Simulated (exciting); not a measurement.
KAsF6, space group R-3, F K edge of atom 3, with 1 As at 1.71 Å (terminal, site symmetry 1); the tensor is averaged over the atoms equivalent by symmetry. Method: exciting, all-electron LAPW+lo, LDA, exchange and screened direct term (singlet BSE), 3×3×3 shifted k points, 44 conduction bands, |G+q| up to 3 bohr⁻¹, full RPA screening with nempty = 76, Lorentzian half width 0.45 eV.

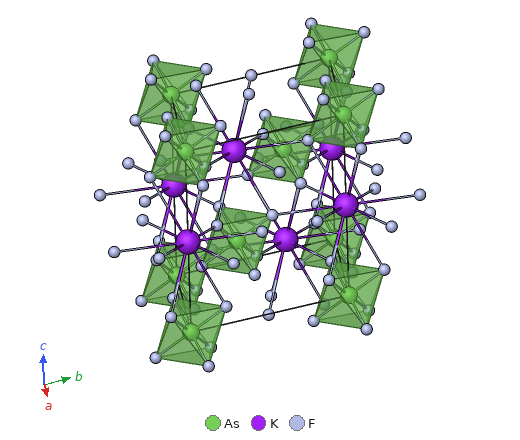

The structure (arsenic green, potassium purple, fluorine light blue). Some periodic images of atoms are drawn too.

```xyz
8
Lattice="3.6740 2.1212 2.4247 -3.6740 2.1212 2.4247 0.0000 -4.2424 2.4247" Properties=species:S:1:pos:R:3 pbc="T T T"
As    0.0000    0.0000    0.0000
K     0.0000    0.0000    3.6370
F     2.5578   -1.2990    3.8448
F    -2.4039   -1.5657    3.8448
F    -0.1540    2.8647    3.8448
F    -2.5578    1.2990    3.4292
F     2.4039    1.5657    3.4292
F     0.1540   -2.8647    3.4292
```

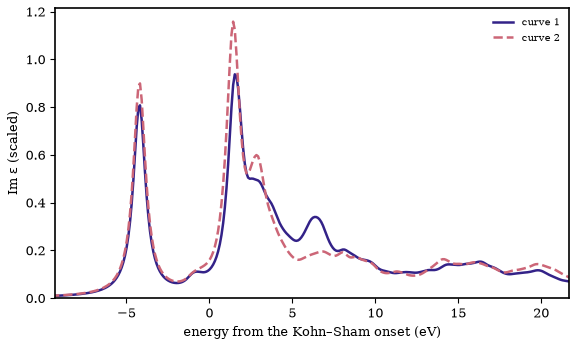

Energy from the Kohn–Sham onset, core level to the lowest empty state found on the meshes used; scaled to the maximum of the polarisation mean.

Q: The curves are the diagonal elements of Im ε for ε ∥ c and ⊥ c. Which is which?

Curve 1: ε ⊥ c, maxima -4.2 eV (0.81), 1.5 eV (0.94) and 6.3 eV (0.34); 1 lower ones aren't listed. Curve 2: ε ∥ c, maxima -4.2 eV (0.90), 1.4 eV (1.16) and 2.8 eV (0.60); 3 lower ones aren't listed. A K edge probes the empty p states along ε, which follow the bonds' lengths and directions.

Wall times in the study that this comes from, which may hold more runs than are used here (exciting, LDA, LAPW, KAsF6, 8 atoms, k-mesh 3×3×3), all on 4 MPI ranks of Arm Neoverse V1, shared host:

| run | empty bands | runs | wall time |
| --- | --- | --- | --- |
| SCF | – | 2 | 3.4 to 8.2 min each |
| core-level BSE | 44 | 1 | 22 min |

Each time is that of one step. Some steps read the files of earlier runs, which need not all be listed here.

[Banner, clock and machine lines of the logs are left out without a mark of their own.]

[Logs are printed without paths, hosts, clocks, repeated set-up lines and the standing remarks that a program may print on its own settings, such as how far it seeks lower states.]

[Hosts, paths, dates, database ids (printed as entryN), source tags and the programs' standing remarks are cut or masked in the printed files.]
